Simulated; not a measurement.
# Molecular dynamics of C$_{2}$H$_{9}$GaN$_{2}$ (part 1 of 3)

C$_{2}$H$_{9}$GaN$_{2}$, SMILES C[CH2][Ga]([NH2])[NH2], computed with RKS r2SCAN/6-31G*.

The geometry comes from this level: PBE0-D4/def2-TZVP. Figures and captions count atoms from 1; the log counts them from 0 in places.

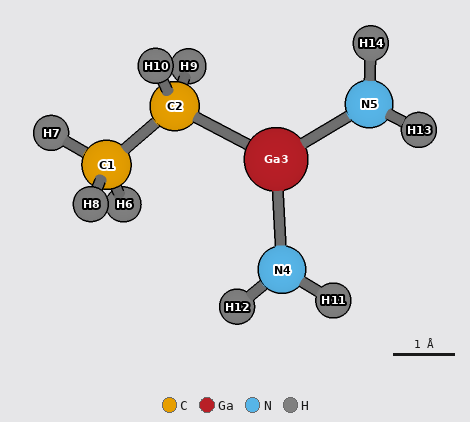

*The input geometry (ball-and-stick view, seen at a tilt; atoms are numbered from 1 in the order of the input). Sticks mark near contacts.*

The input
```yaml
crystal:
  periodic: [false, false, false]
  atoms:
    - {symbol: C, position_ang: [-1.292116, 1.465998, 0.738207]}
    - {symbol: C, position_ang: [0.154045, 1.237680, 0.310438]}
    - {symbol: Ga, position_ang: [0.530754, -0.592467, -0.303065]}
    - {symbol: N, position_ang: [-0.757293, -1.881962, -0.238586]}
    - {symbol: N, position_ang: [2.145663, -1.109468, -0.973832]}
    - {symbol: H, position_ang: [-1.990198, 1.278146, -0.082160]}
    - {symbol: H, position_ang: [-1.460111, 2.493248, 1.076023]}
    - {symbol: H, position_ang: [-1.578456, 0.804823, 1.560616]}
    - {symbol: H, position_ang: [0.429755, 1.926211, -0.494832]}
    - {symbol: H, position_ang: [0.837228, 1.463500, 1.135765]}
    - {symbol: H, position_ang: [-0.654197, -2.805262, -0.622455]}
    - {symbol: H, position_ang: [-1.715045, -1.684476, -0.006832]}
    - {symbol: H, position_ang: [2.384039, -2.065164, -1.176055]}
    - {symbol: H, position_ang: [2.965932, -0.530797, -0.923251]}
basis:
  gaussian: {orbitals: "6-31G*"}
hamiltonian: {xc: {name: r2SCAN}}
md: {timestep: 2 fs, n_steps: 30, ensemble: nvt_nose_hoover, temperature: 300, initial_velocities: maxwell_boltzmann, seed: 431}
```

Hardware: 4 threads of Arm Neoverse V2, 108 GiB of memory available, shared host.

Launch command:
```bash
dft run in.yaml --threads 4 --pin off --events-out ev --progress --plain --max-ram 10444MiB
```

The program's output
```
Functional definition: r2SCAN
  name "r2SCAN"
  cite "Furness, Kaplan, Ning, Perdew & Sun, J. Phys. Chem. Lett. 11, 8208 (2020) doi:10.1021/acs.jpclett.0c02405"
  cite "Furness, Kaplan, Ning, Perdew & Sun, J. Phys. Chem. Lett. 11, 9248 (2020) doi:10.1021/acs.jpclett.0c03077"
  parent r2scan
  parameter k0 = 0.174
  parameter k1 = 0.065
  parameter a1 = 4.9479
  exchange = r2scan_x(k0 = k0, k1 = k1, a1 = a1)
  correlation = r2scan_c
1490 factors; their error is unknown
mean field evaluation 1: about -57549.0868 eV, gradient 9.8e1 eV
mean field evaluation 2: about -57517.3085 eV, gradient 1.5e2 eV
mean field evaluation 4: about -57568.4375 eV, gradient 9.3e0 eV
mean field evaluation 8: about -57568.6330 eV, gradient 2.2e-1 eV
mean field evaluation 16: about -57568.5716 eV, gradient 2.9e-3 eV
mean field -57568.57157878 eV, -2115.6059841410 hartree, gradient 1.1e-5 eV, S^2 0.000000; 0 other end points of the search recorded, 0 dependent functions left out
the calculation of the forces begins
reference -57568.57159347 eV, -2115.6059846807 hartree; 33, 33 occupied and 80, 80 virtual orbitals, 1490 factors
md step     0: t =     0.00 fs  T =   300.0 K  F+E_penalty+E_count = -57568.57157878 eV  E_kin = 0.465336 eV  conserved = -57568.10624279 eV  (31 SCF iters)
these checks for a lower state are left out or cut short: starts, cluster_reference, orbital_swaps, neighbouring_geometries, increment
1490 factors; their error is unknown
mean field -57568.41061035 eV, -2115.6000686601 hartree, gradient 2.1e-5 eV, S^2 0.000000; 0 other end points of the search recorded, 0 dependent functions left out
the calculation of the forces begins
reference -57568.41062501 eV, -2115.6000691989 hartree; 33, 33 occupied and 80, 80 virtual orbitals, 1490 factors
md step     1: t =     2.00 fs  T =   215.4 K  F+E_penalty+E_count = -57568.41061035 eV  E_kin = 0.334065 eV  conserved = -57568.07655515 eV  (30 SCF iters)
[... from here on the SCF iterations and repeated set-up lines of each step are left out, up to the last step ...]
md step     2: t =     4.00 fs  T =   130.4 K  F+E_penalty+E_count = -57568.27465908 eV  E_kin = 0.202228 eV  conserved = -57568.07250273 eV  (30 SCF iters)
md step     3: t =     6.00 fs  T =   120.0 K  F+E_penalty+E_count = -57568.26558299 eV  E_kin = 0.186086 eV  conserved = -57568.07970053 eV  (30 SCF iters)
md step     4: t =     8.00 fs  T =   162.2 K  F+E_penalty+E_count = -57568.32063420 eV  E_kin = 0.251527 eV  conserved = -57568.06956492 eV  (30 SCF iters)
md step     5: t =    10.00 fs  T =   243.2 K  F+E_penalty+E_count = -57568.47918378 eV  E_kin = 0.377257 eV  conserved = -57568.10286069 eV  (31 SCF iters)
md step     6: t =    12.00 fs  T =   198.0 K  F+E_penalty+E_count = -57568.38243342 eV  E_kin = 0.307123 eV  conserved = -57568.07682354 eV  (31 SCF iters)
md step     7: t =    14.00 fs  T =   147.2 K  F+E_penalty+E_count = -57568.30427447 eV  E_kin = 0.228256 eV  conserved = -57568.07805809 eV  (31 SCF iters)
md step     8: t =    16.00 fs  T =   137.2 K  F+E_penalty+E_count = -57568.28654276 eV  E_kin = 0.212843 eV  conserved = -57568.07626248 eV  (30 SCF iters)
md step     9: t =    18.00 fs  T =   158.5 K  F+E_penalty+E_count = -57568.31753220 eV  E_kin = 0.245821 eV  conserved = -57568.07491975 eV  (31 SCF iters)
md step    10: t =    20.00 fs  T =   212.6 K  F+E_penalty+E_count = -57568.41785347 eV  E_kin = 0.329818 eV  conserved = -57568.09216462 eV  (31 SCF iters)
md step    11: t =    22.00 fs  T =   198.2 K  F+E_penalty+E_count = -57568.38957268 eV  E_kin = 0.307471 eV  conserved = -57568.08733027 eV  (31 SCF iters)
md step    12: t =    24.00 fs  T =   127.0 K  F+E_penalty+E_count = -57568.26478944 eV  E_kin = 0.197040 eV  conserved = -57568.07392056 eV  (31 SCF iters)
md step    13: t =    26.00 fs  T =   114.9 K  F+E_penalty+E_count = -57568.24883822 eV  E_kin = 0.178269 eV  conserved = -57568.07753119 eV  (31 SCF iters)
md step    14: t =    28.00 fs  T =   139.6 K  F+E_penalty+E_count = -57568.28736385 eV  E_kin = 0.216540 eV  conserved = -57568.07871985 eV  (31 SCF iters)
md step    15: t =    30.00 fs  T =   184.4 K  F+E_penalty+E_count = -57568.36200937 eV  E_kin = 0.286073 eV  conserved = -57568.08513341 eV  (31 SCF iters)
md step    16: t =    32.00 fs  T =   187.4 K  F+E_penalty+E_count = -57568.37337772 eV  E_kin = 0.290752 eV  conserved = -57568.09341245 eV  (31 SCF iters)
md step    17: t =    34.00 fs  T =   112.5 K  F+E_penalty+E_count = -57568.22737110 eV  E_kin = 0.174440 eV  conserved = -57568.06507700 eV  (31 SCF iters)
md step    18: t =    36.00 fs  T =   116.8 K  F+E_penalty+E_count = -57568.24985802 eV  E_kin = 0.181163 eV  conserved = -57568.08197487 eV  (31 SCF iters)
md step    19: t =    38.00 fs  T =   139.5 K  F+E_penalty+E_count = -57568.27650552 eV  E_kin = 0.216405 eV  conserved = -57568.07475283 eV  (31 SCF iters)
md step    20: t =    40.00 fs  T =   205.6 K  F+E_penalty+E_count = -57568.38558270 eV  E_kin = 0.318863 eV  conserved = -57568.08334083 eV  (32 SCF iters)
md step    21: t =    42.00 fs  T =   229.0 K  F+E_penalty+E_count = -57568.43368578 eV  E_kin = 0.355269 eV  conserved = -57568.09761851 eV  (31 SCF iters)
md step    22: t =    44.00 fs  T =   134.6 K  F+E_penalty+E_count = -57568.25686096 eV  E_kin = 0.208836 eV  conserved = -57568.06945454 eV  (31 SCF iters)
md step    23: t =    46.00 fs  T =    99.0 K  F+E_penalty+E_count = -57568.20424277 eV  E_kin = 0.153530 eV  conserved = -57568.07365753 eV  (31 SCF iters)
md step    24: t =    48.00 fs  T =   128.8 K  F+E_penalty+E_count = -57568.25153362 eV  E_kin = 0.199745 eV  conserved = -57568.07631522 eV  (31 SCF iters)
md step    25: t =    50.00 fs  T =   205.7 K  F+E_penalty+E_count = -57568.37182127 eV  E_kin = 0.319018 eV  conserved = -57568.07977864 eV  (30 SCF iters)
md step    26: t =    52.00 fs  T =   252.3 K  F+E_penalty+E_count = -57568.45680669 eV  E_kin = 0.391372 eV  conserved = -57568.09586624 eV  (31 SCF iters)
md step    27: t =    54.00 fs  T =   179.7 K  F+E_penalty+E_count = -57568.31749671 eV  E_kin = 0.278685 eV  conserved = -57568.07256830 eV  (30 SCF iters)
md step    28: t =    56.00 fs  T =   132.6 K  F+E_penalty+E_count = -57568.23869650 eV  E_kin = 0.205735 eV  conserved = -57568.06920439 eV  (30 SCF iters)
md step    29: t =    58.00 fs  T =   151.8 K  F+E_penalty+E_count = -57568.27771246 eV  E_kin = 0.235461 eV  conserved = -57568.08086291 eV  (31 SCF iters)
these checks for a lower state are left out or cut short: starts, cluster_reference, orbital_swaps, neighbouring_geometries, increment
1490 factors; their error is unknown
mean field -57568.32279033 eV, -2115.5968413341 hartree, gradient 2.2e-5 eV, S^2 0.000000; 0 other end points of the search recorded, 0 dependent functions left out
the calculation of the forces begins
reference -57568.32280535 eV, -2115.5968418860 hartree; 33, 33 occupied and 80, 80 virtual orbitals, 1490 factors
1490 factors; their error is unknown
mean field evaluation 256: about -57568.3228 eV, gradient 3.7e-5 eV
mean field -57568.32279033 eV, -2115.5968413341 hartree, gradient 3.7e-5 eV, S^2 0.000000; 1 other end points of the search recorded, 0 dependent functions left out
the calculation of the forces begins
reference -57568.32280535 eV, -2115.5968418860 hartree; 33, 33 occupied and 80, 80 virtual orbitals, 1490 factors
md step    30: t =    60.00 fs  T =   191.2 K  F+E_penalty+E_count = -57568.32279033 eV  E_kin = 0.296570 eV  conserved = -57568.06779934 eV  (32 SCF iters)
```

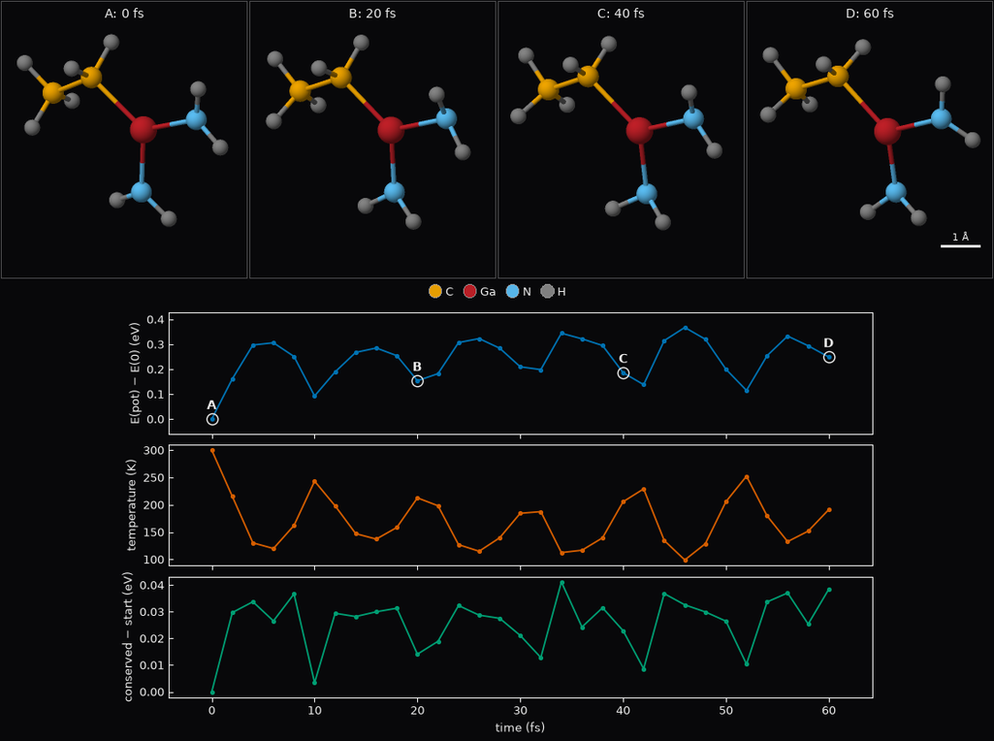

*Frames of the molecular dynamics (ball-and-stick, seen at a tilt) above the curves, on which the letters mark them.*

The trajectory kept here has 31 frames over 60 fs. The temperature starts at 300 K, ranges from 99 to 300 K and averages 166 K over the second half. The potential energy ends 0.249 eV above its first value. The conserved quantity stays within 0.041 eV. After an unweighted best fit of the last frame on the first, the root-mean-square displacement is 0.22 Å, and H8 has moved furthest (0.39 Å).

```
Total energy: -57568.32280535 eV, -2115.5968418860 hartree
Atom 0 at    -1.262415     1.604320     0.764150 Å, force     0.459215     0.898344     0.925107 eV/Å
Atom 1 at     0.156766     1.271640     0.251327 Å, force    -1.432751    -1.501073     0.064435 eV/Å
Atom 2 at     0.504817    -0.614814    -0.256574 Å, force     0.421786     0.212245    -0.253138 eV/Å
Atom 3 at    -0.700379    -1.964576    -0.428277 Å, force    -0.064754    -0.588084    -0.109434 eV/Å
Atom 4 at     2.152070    -1.087266    -0.968404 Å, force    -1.251761     0.805701     1.141829 eV/Å
Atom 5 at    -2.095395     1.279677     0.115511 Å, force     0.382395    -0.034135     0.186344 eV/Å
Atom 6 at    -1.395846     2.699386     0.988602 Å, force     0.160911    -0.550732    -0.654666 eV/Å
Atom 7 at    -1.369282     1.193031     1.778819 Å, force    -0.305280    -0.468194    -0.234717 eV/Å
Atom 8 at     0.382890     1.762568    -0.654872 Å, force     0.220844     0.994865    -1.356115 eV/Å
Atom 9 at     0.935199     1.520528     0.928844 Å, force     0.695596     0.544457     1.039933 eV/Å
Atom 10 at    -0.309197    -2.895509    -0.526397 Å, force     0.101748    -0.029582    -0.121328 eV/Å
Atom 11 at    -1.537867    -2.058988     0.119815 Å, force    -0.334182     0.272775     0.245670 eV/Å
Atom 12 at     2.286977    -1.914949    -1.499356 Å, force     0.406249    -0.542983    -0.536289 eV/Å
Atom 13 at     2.849294    -0.373171    -1.044238 Å, force     0.539982    -0.013603    -0.337630 eV/Å
Dipole moment:     0.046177    -0.031490     0.105898 e Å
```

Trajectory as extended XYZ (Å, eV, eV/Å), 31 frames, from step=0 to step=30
```
14
Properties=species:S:1:pos:R:3:forces:R:3 step=0 time_fs=0.0 energy=-57568.57158 temperature=300.0
C    -1.2921    1.4660    0.7382   -0.0712  -0.0252   0.0118
C     0.1540    1.2377    0.3104    0.1162  -0.1240  -0.0655
Ga    0.5308   -0.5925   -0.3031   -0.0325   0.0659   0.0308
N    -0.7573   -1.8820   -0.2386    0.1847   0.1308   0.0700
N     2.1457   -1.1095   -0.9738   -0.2115   0.0804  -0.0291
H    -1.9902    1.2781   -0.0822   -0.0882  -0.0255  -0.1235
H    -1.4601    2.4932    1.0760   -0.0203   0.1567   0.0509
H    -1.5785    0.8048    1.5606   -0.0283  -0.0956   0.1188
H     0.4298    1.9262   -0.4948    0.0232   0.0896  -0.1258
H     0.8372    1.4635    1.1358    0.0843   0.0198   0.1288
H    -0.6542   -2.8053   -0.6225    0.0362  -0.2407  -0.1160
H    -1.7150   -1.6845   -0.0068   -0.2474   0.0715   0.0519
H     2.3840   -2.0652   -1.1761    0.0507  -0.2622  -0.0362
H     2.9659   -0.5308   -0.9233    0.2041   0.1584   0.0330
14
Properties=species:S:1:pos:R:3:forces:R:3 step=1 time_fs=2.0 energy=-57568.41061 temperature=215.4
C    -1.2885    1.4718    0.7376    0.0592  -1.0468   0.2351
C     0.1443    1.2394    0.3137    1.4106   0.4006  -0.6488
Ga    0.5281   -0.5922   -0.3006    0.0153   0.0669  -0.0074
N    -0.7517   -1.8852   -0.2493    0.4748   0.1894   0.0009
N     2.1372   -1.1090   -0.9793    1.8898  -0.5925  -0.3631
H    -1.9955    1.2692   -0.0624   -0.1654  -0.0637  -0.3693
H    -1.4107    2.4910    1.0213   -0.3862   1.0515   0.5492
H    -1.5674    0.8038    1.5703    0.0025   0.2854  -0.0035
H     0.4218    1.9598   -0.5232   -0.1622  -0.7290   0.8595
H     0.8814    1.4261    1.1476   -0.6944   0.0633  -0.5781
H    -0.6165   -2.8200   -0.5974   -0.1446  -0.1664  -0.0345
H    -1.6942   -1.6745    0.0131   -0.4625  -0.1046   0.0495
H     2.4779   -2.0632   -1.1783   -0.9240   0.4264   0.1978
H     3.0193   -0.5819   -0.9012   -0.9129   0.2195   0.1128
14
Properties=species:S:1:pos:R:3:forces:R:3 step=2 time_fs=4.0 energy=-57568.27466 temperature=130.4
C    -1.2848    1.4742    0.7377   -0.2369  -0.2812   0.3419
C     0.1391    1.2424    0.3148    1.6828   0.0597  -0.8659
Ga    0.5254   -0.5919   -0.2981    0.1375   0.0508  -0.0798
N    -0.7449   -1.8880   -0.2600   -0.0581   0.0219   0.0438
N     2.1340   -1.1102   -0.9858    2.4524  -0.7108  -0.3713
H    -2.0071    1.2578   -0.0568    0.0618   0.0234  -0.1821
H    -1.3761    2.5290    0.9877   -0.4976   0.2052   0.4623
H    -1.5563    0.8138    1.5799   -0.0340   0.4368   0.0422
H     0.4076    1.9655   -0.5187   -0.0561  -0.7203   0.8240
H     0.8990    1.3911    1.1374   -0.8188   0.2345  -0.5315
H    -0.5843   -2.8410   -0.5736   -0.3251   0.2353   0.1437
H    -1.6910   -1.6684    0.0348    0.1369  -0.3988  -0.1582
H     2.5365   -2.0449   -1.1729   -1.3986   0.1448   0.1520
H     3.0378   -0.6247   -0.8748   -1.0462   0.6989   0.1790
14
Properties=species:S:1:pos:R:3:forces:R:3 step=3 time_fs=6.0 energy=-57568.26558 temperature=120.0
C    -1.2817    1.4757    0.7389   -0.4787   0.9148   0.1524
C     0.1393    1.2457    0.3132    0.7883  -1.0111  -0.6500
Ga    0.5229   -0.5915   -0.2957    0.3424  -0.0158  -0.2146
N    -0.7382   -1.8907   -0.2705   -0.3578   0.0583   0.1213
N     2.1375   -1.1133   -0.9933    1.1432  -0.0557  -0.1420
H    -2.0163    1.2473   -0.0582    0.3152   0.1338   0.1273
H    -1.3605    2.5749    0.9717   -0.4960  -0.9269   0.2295
H    -1.5465    0.8405    1.5910   -0.1259   0.3028   0.2408
H     0.3912    1.9437   -0.4826    0.3099   0.1359  -0.2310
H     0.8853    1.3651    1.1068   -0.1893   0.4368   0.2661
H    -0.5645   -2.8531   -0.5443   -0.3218   0.2131   0.1393
H    -1.6826   -1.6777    0.0506    0.3297  -0.4686  -0.2172
H     2.5415   -2.0211   -1.1617   -1.0550  -0.9662  -0.0986
H     3.0162   -0.6406   -0.8416   -0.2042   1.2489   0.2765
```
